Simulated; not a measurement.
## GaN: single-point calculation

System: GaN (slab, 20 atoms in the cell).
Method: DFT PBE, scalar-relativistic, plane waves, PAW, no spin polarisation.

The structure derives from a Materials Project entry. It belongs to a series of runs on one base structure; here: the slab alone at its places under the adsorbate. Figures and captions count atoms from 1; the log counts them from 0 in places.

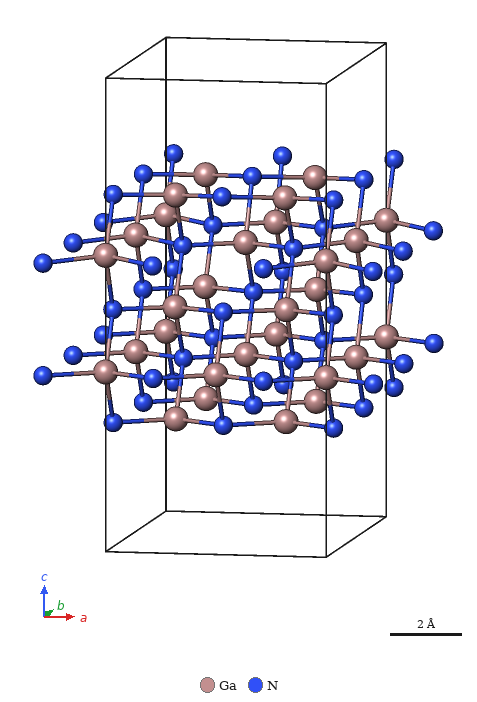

The structure as given in the input (ball-and-stick view of the 1 × 2 repeat of the cell, with the vacuum cut short, seen slightly off an axis; bonded neighbours outside the cell are drawn too). An atom can appear more than once, as a periodic image.

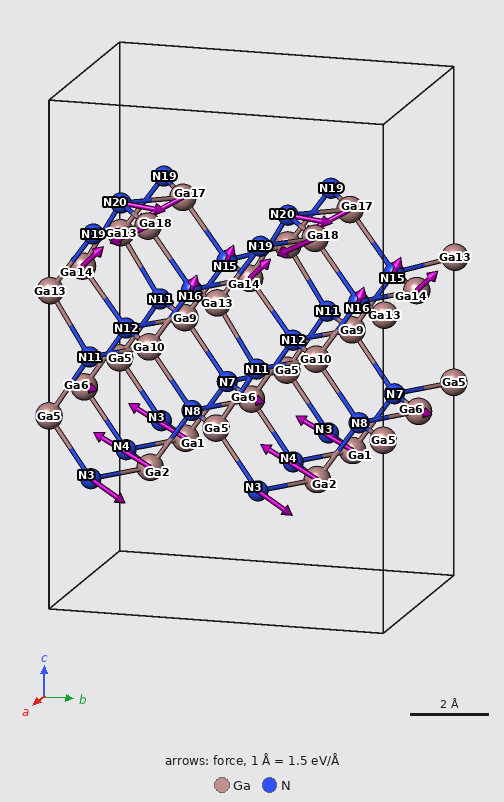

Forces on the atoms as pink arrows (ball-and-stick view of the 1 × 2 repeat of the cell, with the vacuum cut short, seen slightly off an axis; atoms are numbered from 1 in the order of the input); the smallest are left out. The largest act on Ga1, Ga2 (2.63 eV/Å); Ga17, Ga18 (2.11 eV/Å); N20 (1.84 eV/Å); N3, N4 (1.68 eV/Å), among others. The geometry is not a stationary point of this energy.

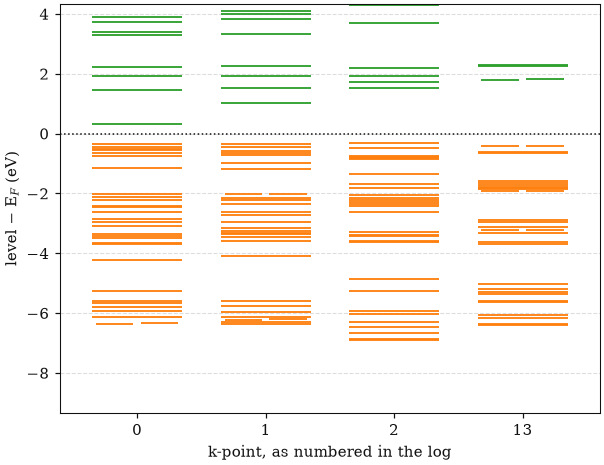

Kohn–Sham levels near the Fermi level (dotted) at the few k-points that the log prints; levels within 0.02 eV of each other stand side by side. Among these points the highest filled and lowest empty levels are 0.65 eV apart, which is the gap on the mesh.

The input that produced these results follows, with the program's output.

## The input
```yaml
crystal:
  lattice:
    - [6.37386224, 0.0, 0.0]
    - [0.0, 4.50700121, 0.0]
    - [0.0, 0.0, 27.9938624712]
  atoms:
    - { symbol: Ga, position: [0.25, 0.5, 0.3572211591] }
    - { symbol: Ga, position: [0.75, 0.5, 0.3572211591] }
    - { symbol: "N", position: [0.0, 0.25, 0.3572211591] }
    - { symbol: "N", position: [0.5, 0.25, 0.3572211591] }
    - { symbol: Ga, position: [0.0, 0.0, 0.4141431226] }
    - { symbol: Ga, position: [0.5, 0.0, 0.4141431226] }
    - { symbol: "N", position: [0.25, 0.75, 0.4141431226] }
    - { symbol: "N", position: [0.75, 0.75, 0.4141431226] }
    - { symbol: Ga, position: [0.2464650194, 0.4947557304, 0.4718374528] }
    - { symbol: Ga, position: [0.7523216087, 0.4945761838, 0.4718794309] }
    - { symbol: "N", position: [-0.0004589583, 0.2420305691, 0.4730475062] }
    - { symbol: "N", position: [0.4992827733, 0.2489043373, 0.4730483666] }
    - { symbol: Ga, position: [-0.0009682354, 0.0065691871, 0.5333337796] }
    - { symbol: Ga, position: [0.498901055, -0.0111441148, 0.5289616375] }
    - { symbol: "N", position: [0.2474299859, 0.7474671186, 0.5293252269] }
    - { symbol: "N", position: [0.7504242582, 0.7479849959, 0.5293006465] }
    - { symbol: Ga, position: [0.2504942575, 0.48452619, 0.586518039] }
    - { symbol: Ga, position: [0.7463998489, 0.4847171148, 0.5864550767] }
    - { symbol: "N", position: [-0.001626839, 0.2643619043, 0.5902723007] }
    - { symbol: "N", position: [0.4984256849, 0.2181326638, 0.5917024581] }
basis:
  ecutwfc: 420.0
  fft_grid_basis: typed
kpoints:
  mp_grid: { grid: [4, 6, 1] }
hamiltonian:
  xc: pbe
  pseudopotentials: { kind: paw }
scf:
  occupations: { method: gaussian, width: 0.05 }
output:
  forces: true
  eigenvalues: true
  write_density: true
  volumetric_format: npy
efield:
  axis: 3
  dipole_correction: true
  ramp_width: 0.04
```

Launched with:
```bash
dft run input.yaml --threads 4 --pin off --max-ram 8847MiB --backend cpu --events-out ev --progress --plain --runs-dir out
```

## The program's output
```
Engine: dft, aarch64-unknown-linux-gnu
Pseudopotentials: kind: paw
Pseudopotential: Ga, paw, valence charge 13, recommended cutoff 420 eV (normal), Ga.paw
Pseudopotential: N, paw, valence charge 5, recommended cutoff 420 eV (normal), N.paw
Functional definition: PBE
  parameter kappa = 0.804
  parameter beta = 0.06672455060314922
  exchange = pbe_x(kappa = kappa, mu = beta*pi^2/3)
  correlation = pbe_c(beta = beta)
Crystal: 20 atoms, lattice volume = 804.180 Å³
Basis set: ecut = 420 eV, 15703 PW (Γ), exchange–correlation on 90×64×384 points (8 copies of the dense FFT grid, shifted against one another)
Bands: 110, of which v1, the nominal top of the filled ones, is band 90 counted from 1 (89 counted from 0)
Symmetry: 1 space group operations
Space group: P1 (ITA 1), of the structure as read, at distance tolerance 9.3e-5 Å
k-points: 14 of 24 (time reversal used)
Non-local potential: Ga, projectors of the file, l = 0: 2, l = 1: 2, l = 2: 3, l = 3: 1
Non-local potential: N, projectors of the file, l = 0: 2, l = 1: 2, l = 2: 1
PAW form: soft (Blöchl's): semilocal exchange-correlation on the pseudo side does not see the compensation charge
PAW one-centre angular grid: Ga, 590 points (default); XC on 64 Gauss nodes
PAW one-centre angular grid: N, 110 points (default); XC on 64 Gauss nodes
Initial density: superposition of atomic densities (neutral atoms: chi_scale 0, normalization atom), corrected by the library's trained network
Initial wavefunctions: pseudopotential atomic-orbital guess
Functional: x = pbe(κ = 0.804, μ = 0.2195149727645171), c = pbe(β = 0.06672455060314922)
SCF iter   1: F=—  HF=-41671.360147 eV  |F-HF|=—  |Δ(HF+E_count)|=         —  Δρ=2.10e-3  dr2=5.47e-2  ethr=1.77e-3  p=-0.037 e·Å  D=-8.38e-3 V/Å  ΔV_dip=0.23 eV  dr2_dipole=7.19e-4  V_vac-E_F(+/−)=5.06/4.83 eV  ⟨swp⟩=6.6  Hψ=6221  notcnv=0  defer=105
efield: sawtooth ramp at fractional position 0.9545 (placed from the atoms, in the widest stretch of the axis that holds none; the zero of the levels goes with the place), width 0.0400; the density the first Hamiltonian is built on has a dipole p = -0.037 e·Å; the dipole correction subtracts the counter field D = -8.38e-3 V/Å, which shifts the + side's vacuum level by +0.23 eV against the − side's; the planar-averaged density in the ramp window peaks in size at 2.5e-6 e/Å³
preconditioner: auto → Resta (q_TF=auto, 2.126 Å⁻¹)  ε∞=2.4  [insulator: Δε(μ)=0.684 eV  Ē_g=15.093 eV  σ=0.050 eV  W_gap=1.00  n_scr=140 (ndim 8)  ℏωp=17.6 eV  f_vac=0.658  D(μ)=0.00/eV (n_scr^D=0)  ε∞_Penn≈2.4  vacuum switching on, ρ_ref=1.7e-2 e/Å³]
SCF iter   2: F=—  HF=-41671.362391 eV  |F-HF|=—  |Δ(HF+E_count)|=   2.24e-3  Δρ=1.64e-3  dr2=2.26e-2  ethr=3.04e-5  p=-0.055 e·Å  D=-1.24e-2 V/Å  ΔV_dip=0.35 eV  dr2_dipole=5.09e-4  V_vac-E_F(+/−)=5.13/4.78 eV  ⟨swp⟩=2.1  Hψ=3011  notcnv=0  defer=223
SCF iter   3: F=—  HF=-41671.359845 eV  |F-HF|=—  |Δ(HF+E_count)|=   2.55e-3  Δρ=6.53e-4  dr2=3.66e-3  ethr=1.25e-5  p=-0.045 e·Å  D=-1.01e-2 V/Å  ΔV_dip=0.28 eV  dr2_dipole=6.62e-5  V_vac-E_F(+/−)=5.10/4.81 eV  ⟨swp⟩=2.0  Hψ=2524  notcnv=0  defer=223
SCF iter   4: F=—  HF=-41671.360273 eV  |F-HF|=—  |Δ(HF+E_count)|=   4.27e-4  Δρ=2.62e-4  dr2=7.05e-4  ethr=2.03e-6  p=-0.049 e·Å  D=-1.11e-2 V/Å  ΔV_dip=0.31 eV  dr2_dipole=3.71e-5  V_vac-E_F(+/−)=5.11/4.79 eV  ⟨swp⟩=2.9  Hψ=1725  notcnv=0  defer=223
SCF iter   5: F=—  HF=-41671.360343 eV  |F-HF|=—  |Δ(HF+E_count)|=   7.05e-5  Δρ=9.50e-5  dr2=9.08e-5  ethr=3.92e-7  p=-0.047 e·Å  D=-1.05e-2 V/Å  ΔV_dip=0.29 eV  dr2_dipole=6.02e-6  V_vac-E_F(+/−)=5.10/4.80 eV  ⟨swp⟩=2.4  Hψ=2466  notcnv=0  defer=223
SCF iter   6: F=—  HF=-41671.360674 eV  |F-HF|=—  |Δ(HF+E_count)|=   3.31e-4  Δρ=3.70e-5  dr2=8.36e-6  ethr=5.05e-8  p=-0.048 e·Å  D=-1.07e-2 V/Å  ΔV_dip=0.30 eV  dr2_dipole=3.38e-8  V_vac-E_F(+/−)=5.10/4.80 eV  ⟨swp⟩=2.9  Hψ=2637  notcnv=0  defer=223
SCF iter   7: F=—  HF=-41671.360684 eV  |F-HF|=—  |Δ(HF+E_count)|=   9.30e-6  Δρ=1.29e-5  dr2=1.38e-6  ethr=4.65e-9  p=-0.047 e·Å  D=-1.07e-2 V/Å  ΔV_dip=0.30 eV  dr2_dipole=4.25e-8  V_vac-E_F(+/−)=5.10/4.80 eV  ⟨swp⟩=2.1  Hψ=1890  notcnv=0  defer=223
SCF iter   8: F=—  HF=-41671.360685 eV  |F-HF|=—  |Δ(HF+E_count)|=   1.38e-6  Δρ=4.36e-6  dr2=1.43e-7  ethr=7.69e-10  p=-0.047 e·Å  D=-1.07e-2 V/Å  ΔV_dip=0.30 eV  dr2_dipole=2.70e-9  V_vac-E_F(+/−)=5.10/4.80 eV  ⟨swp⟩=2.0  Hψ=2532  notcnv=0  defer=223
SCF iter   9: F=-41671.360685 eV  HF=-41671.360685 eV  |F-HF|=2.57e-8  |Δ(HF+E_count)|=   2.20e-7  Δρ=2.26e-6  dr2=5.48e-8  ethr=5.56e-11  p=-0.047 e·Å  D=-1.07e-2 V/Å  ΔV_dip=0.30 eV  dr2_dipole=3.17e-9  V_vac-E_F(+/−)=5.10/4.80 eV  ⟨swp⟩=18.5  Hψ=8441  notcnv=0
SCF 1 converged in 9 iterations: F = -41671.360685 eV  dr2 = 5.48e-8
  greatest PAW one-centre occupation: 0.996 electrons in one spin orbital (limit 2), on the Ga atom at site 17 (counted from 0), in its partial waves of l = 2
SCF converged after 9 iterations
Free energy (F): -41671.360685 eV
Harris-Foulkes:  -41671.360685 eV  (|F-HF|=2.57e-8)
Internal energy: -41671.360685 eV  (E = F + TS)
E sigma→0 (E₀):  -41671.360685 eV
Fermi energy:    -0.658905 eV
Dipole field:    D = -0.010698 V/Å  (p = -0.047544 e·Å, saw-weighted, corrected)
Work function:   Φ+ = 5.1005 eV   Φ− = 4.8010 eV
Levels:          The Fermi level and band energies are counted from a zero that moves with the ramp; work functions are not
--- Per-component energies (eV) ---
  E_band       = -1987.568896
  E_kinetic    = 2440.904631
  E_local      = -262904.772505  (includes V_loc(G=0)·N_el)
  E_nonlocal   = 4737.297445
  E_hartree    = 129712.538412
  E_xc         = -1277.554867
  E_vxc        = -1326.324653  (∫ρ·V_xc dr)
  E_paw        = -21193.816844  (= ΣΔE_a)
  E_vpaw       = -4359.641088  (= ΣTr[D̂ρ^β])
  E_aug_tail   = 0.000506  (compensation charges beyond the density's cutoff)
  E_efield     = 0.000254  (sawtooth field / dipole correction)
  E_vefield    = -0.111413  (∫n·V_field dr)
  E_ewald      = 106814.042283
  E_smearing   = -0.000000  (= −TS)
  E_closure    = 0.000000  (closes the sum)
  Σ components = -41671.360685   (vs F -41671.360685, Δ=0.00e0)
--- Forces (eV/Å), atoms counted from 1 ---
  atom   1  Ga     0.01069016    -2.32325854     1.23990712
  atom   2  Ga    -0.01129300    -2.32241818     1.24140177
  atom   3  N      0.00052237     1.42092025    -0.89606638
  atom   4  N      0.00017152     1.41081015    -0.91695941
  atom   5  Ga    -0.00617699     0.45489668    -0.11162667
  atom   6  Ga    -0.00476277     0.56646146    -0.10952804
  atom   7  N     -0.01993369     0.46548475    -0.17233375
  atom   8  N      0.00554673     0.46005138    -0.16509120
  atom   9  Ga     0.11038787    -0.19397430     0.03742536
  atom  10  Ga    -0.10494121    -0.18939314     0.02449958
  atom  11  N     -0.01338764     0.06659386    -0.01791024
  atom  12  N      0.01314641    -0.00954660    -0.35121870
  atom  13  Ga    -0.00017538     0.11325033    -0.10516646
  atom  14  Ga    -0.00984355     0.87159963     0.85786181
  atom  15  N     -0.06172186     0.26329953     0.65032490
  atom  16  N      0.06818754     0.23860396     0.65004875
  atom  17  Ga     0.66519195    -1.74685098    -0.98782723
  atom  18  Ga    -0.66261484    -1.74809616    -0.97822939
  atom  19  N      0.01094691     0.37251025     0.30551624
  atom  20  N      0.01005944     1.82905773    -0.19488176
  max |Σ_I F_I| component: 1.46e-4 eV/Å
--- Band table (eV; the first three rows and the last of 14) ---
  k-point 0: bands = ["-16.7938", "-16.3778", "-16.2216", "-16.1291", "-16.0785", "-16.0533", "-15.8508", "-15.6601", "-15.6233", "-15.4332", "-14.8970", "-14.8955", "-14.8799", "-14.8648", "-14.8625", "-14.8308", "-14.8215", "-14.8026", "-14.7910", "-14.7892", "-14.7720", "-14.7650", "-14.7146", "-14.6750", "-14.6681", "-14.6569", "-14.6506", "-14.6365", "-14.6357", "-14.6321", "-14.6101", "-14.5830", "-14.5497", "-14.5280", "-14.5259", "-14.5174", "-14.5058", "-14.4901", "-14.4617", "-14.4427", "-14.4233", "-14.4215", "-14.4162", "-14.4127", "-14.4013", "-14.3752", "-14.3726", "-14.3163", "-14.3158", "-14.2877", "-14.2845", "-14.1989", "-13.2717", "-13.2669", "-13.1779", "-12.9709", "-12.6150", "-12.5664", "-12.5613", "-12.3967", "-7.0109", "-6.9954", "-6.7979", "-6.5759", "-6.4454", "-6.3145", "-6.2407", "-5.9261", "-4.8693", "-4.3478", "-4.3229", "-4.1628", "-4.0934", "-4.0091", "-3.7581", "-3.6284", "-3.5180", "-3.2690", "-3.1176", "-3.0732", "-2.8768", "-2.7736", "-2.6896", "-1.8208", "-1.4026", "-1.3009", "-1.2193", "-1.1843", "-1.1054", "-1.0098", "-0.3357", "0.7860", "1.2711", "1.5684", "2.6457", "2.7280", "3.0590", "3.2333", "3.8756", "3.9092", "4.1762", "4.3377", "4.5853", "4.5892", "4.8571", "4.9312", "5.3563", "5.5266", "5.7306", "5.8790"]
  k-point 1: bands = ["-16.7204", "-16.3643", "-16.2244", "-16.1306", "-16.0943", "-16.0587", "-15.8522", "-15.6557", "-15.6261", "-15.4336", "-14.8942", "-14.8908", "-14.8792", "-14.8625", "-14.8577", "-14.8328", "-14.8266", "-14.7980", "-14.7966", "-14.7856", "-14.7675", "-14.7608", "-14.7103", "-14.6708", "-14.6642", "-14.6524", "-14.6452", "-14.6382", "-14.6292", "-14.6272", "-14.6145", "-14.5829", "-14.5457", "-14.5335", "-14.5298", "-14.5274", "-14.5074", "-14.4988", "-14.4780", "-14.4377", "-14.4363", "-14.4321", "-14.4109", "-14.4091", "-14.3913", "-14.3728", "-14.3651", "-14.3108", "-14.3059", "-14.2868", "-14.2838", "-14.1389", "-13.2169", "-13.2105", "-13.1195", "-12.9016", "-12.8486", "-12.7077", "-12.5234", "-12.3472", "-7.0329", "-6.9556", "-6.8859", "-6.8711", "-6.8014", "-6.6351", "-6.4180", "-6.2462", "-4.7410", "-4.2610", "-4.1128", "-4.0273", "-3.9787", "-3.9021", "-3.8078", "-3.6197", "-3.3866", "-3.2876", "-3.0192", "-2.8710", "-2.7980", "-2.6936", "-2.6856", "-1.8340", "-1.6515", "-1.3711", "-1.3036", "-1.2438", "-1.0941", "-1.0025", "0.3767", "0.8570", "1.2541", "1.6024", "2.6719", "3.1588", "3.3228", "3.4491", "4.0451", "4.1245", "4.1933", "4.3625", "4.4746", "4.7045", "4.7717", "4.8500", "5.2683", "5.4564", "5.9884", "6.0333"]
  k-point 2: bands = ["-16.5454", "-16.3365", "-16.2301", "-16.1499", "-16.1336", "-16.0682", "-15.8550", "-15.6459", "-15.6315", "-15.4336", "-14.8921", "-14.8789", "-14.8781", "-14.8626", "-14.8457", "-14.8412", "-14.8350", "-14.8053", "-14.7853", "-14.7785", "-14.7596", "-14.7505", "-14.6976", "-14.6768", "-14.6716", "-14.6642", "-14.6492", "-14.6443", "-14.6288", "-14.6166", "-14.5851", "-14.5608", "-14.5495", "-14.5394", "-14.5323", "-14.5288", "-14.5147", "-14.4999", "-14.4825", "-14.4580", "-14.4511", "-14.4190", "-14.4135", "-14.3971", "-14.3710", "-14.3637", "-14.3385", "-14.3018", "-14.2939", "-14.2848", "-14.2803", "-13.9007", "-13.4529", "-13.1097", "-13.0814", "-13.0380", "-12.9814", "-12.7629", "-12.4244", "-12.2494", "-7.5432", "-7.5134", "-7.3185", "-7.1405", "-6.9482", "-6.7062", "-6.6033", "-5.9305", "-5.5063", "-4.2923", "-4.2424", "-4.0858", "-4.0369", "-3.9425", "-3.2849", "-3.0960", "-3.0220", "-2.9333", "-2.8638", "-2.8133", "-2.7038", "-2.4950", "-2.3479", "-1.9983", "-1.5233", "-1.4707", "-1.4365", "-1.4070", "-1.1412", "-0.9885", "0.8697", "1.0626", "1.2483", "1.5468", "3.0197", "3.6312", "3.7472", "4.3253", "4.3580", "4.4386", "4.4829", "4.5738", "4.6391", "4.8610", "4.9022", "5.0977", "5.3598", "5.9724", "6.2822", "6.3505"]
  k-point 13: bands = ["-16.3173", "-16.3146", "-16.2193", "-16.2049", "-16.1418", "-16.1125", "-15.8289", "-15.6165", "-15.6154", "-15.4117", "-14.9106", "-14.9089", "-14.9019", "-14.8740", "-14.8476", "-14.8473", "-14.8302", "-14.8075", "-14.7458", "-14.7454", "-14.7303", "-14.7167", "-14.7015", "-14.7004", "-14.6813", "-14.6711", "-14.6438", "-14.6381", "-14.6081", "-14.6039", "-14.5933", "-14.5873", "-14.5775", "-14.5746", "-14.5407", "-14.5334", "-14.5259", "-14.5224", "-14.5152", "-14.4932", "-14.4353", "-14.4158", "-14.4109", "-14.3954", "-14.3608", "-14.3406", "-14.3313", "-14.3247", "-14.2968", "-14.2952", "-13.6161", "-13.5978", "-13.5949", "-13.5561", "-13.1949", "-13.1695", "-12.9953", "-12.9681", "-12.6995", "-12.6644", "-7.0619", "-7.0122", "-6.8363", "-6.7326", "-6.3049", "-6.2699", "-6.0073", "-5.9633", "-5.8655", "-5.7042", "-4.3459", "-4.2882", "-3.9945", "-3.8886", "-3.8818", "-3.7980", "-3.6088", "-3.5339", "-2.5822", "-2.5799", "-2.5248", "-2.4923", "-2.4481", "-2.3923", "-2.3019", "-2.2417", "-1.3003", "-1.2612", "-1.0661", "-1.0593", "1.1445", "1.1501", "1.5829", "1.6175", "4.2896", "4.3249", "4.8132", "4.8197", "5.1368", "5.1620", "5.5756", "5.6847", "5.8266", "5.8727", "6.1449", "6.1569", "6.1736", "6.2644", "6.4276", "6.4448"]
```

## Results in brief

- outcome: converged
- electrons treated: 180
- free energy: −41671.3607 eV
- work function, top face: 5.10 eV
- work function, bottom face: 4.80 eV
- Fermi energy: −0.659 eV
- gap on the k-point mesh: 0.65 eV
- work function (upper face): 5.10 eV
- largest force (length of the vector): 2.633 eV/Å
- hardware: 4 threads of Arm Neoverse V1, 24 GiB of memory available, shared host
- wall time: 51 s (CPU time 3.3 min)
- peak memory: 2.3 GiB
